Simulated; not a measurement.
# Structure of Na₂WO₄

Na₂WO₄ in the cubic space group Fd3̄m, with a = 8.932 Å. This is the relaxed structure, by LDA.

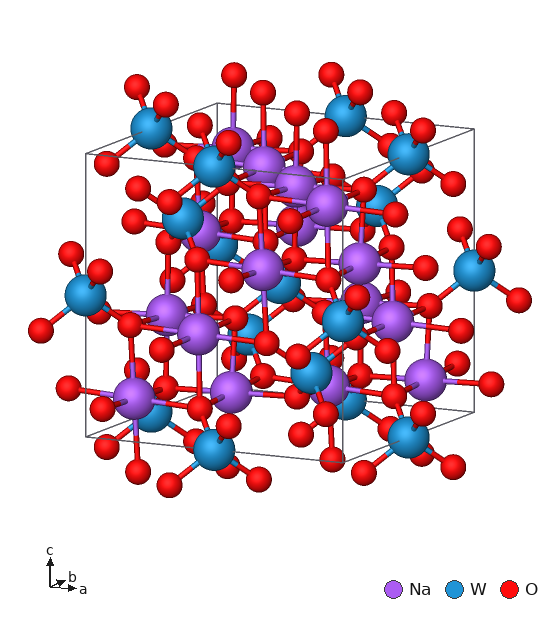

The frame is the conventional cell. Atoms beyond the cell are drawn where they complete the neighbours of those inside.

**By how many O atoms is Na surrounded, and in which shape?** Six O, at the corners of an octahedron, 2.33 Å away.

**By how many O atoms is W surrounded, and in which shape?** Four O, at the corners of a regular tetrahedron, 1.78 Å away.

**And seen from O: to which atoms is it bound?** To three Na and one W.

The run (cell relaxation, LDA, Na2WO4, 14 atoms, k-mesh 6×6×6, cutoff 420 eV) took 18 s on 4 threads of Arm Neoverse V2, shared host.
